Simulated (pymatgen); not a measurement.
# KCdCO₃F: X-ray and neutron lines compared

KCdCO₃F (space group P6̄c2, No. 188), a = 5.135 Å and c = 8.846 Å. The two patterns below are simulations from the same structure, for Cu Kα₁ radiation (1.5406 Å) and neutrons of 1.5402 Å (without magnetic scattering). The axis d doesn’t depend on the wavelength, so lines of the same planes stand at the same place.

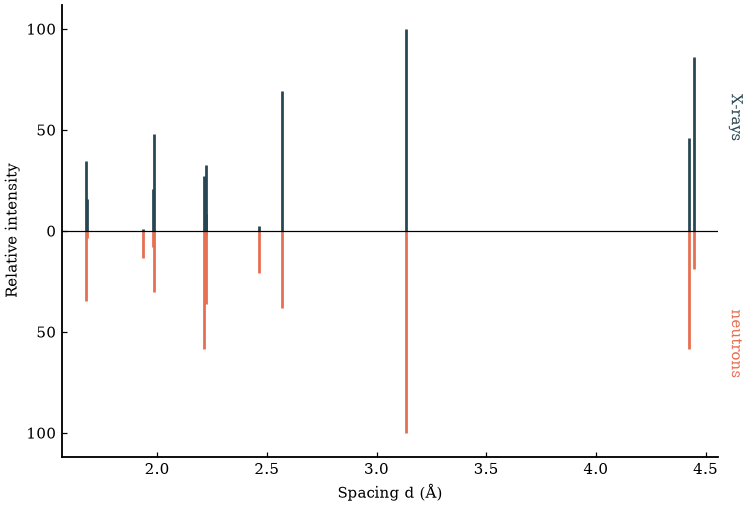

(102), at d = 3.136 Å, is the strongest line with both in the range shown. (004) goes from 27 % with X-rays to 59 % with neutrons. (100) goes from 86 % with X-rays to 19 % with neutrons. X-rays scatter from electrons, so Cd with 48 of them outweighs C with 6, and the atoms' scattering falls off towards small d. Neutrons scatter from nuclei, without such a fall-off, and with scattering lengths that have nothing to do with the number of electrons: 4.9 fm for Cd, 3.7 fm for K, 5.7 fm for F, 5.8 fm for O and 6.6 fm for C. Both patterns are scaled to their strongest line in the range shown; lines under about 0.5 % are missing.

What the underlying runs cost (pymatgen, KCdCO3F), all on 1 thread of Arm Neoverse V2, shared host:

| run | wall time |
| --- | --- |
| X-ray powder pattern | 1.2 s |
| neutron powder pattern | 1.2 s |
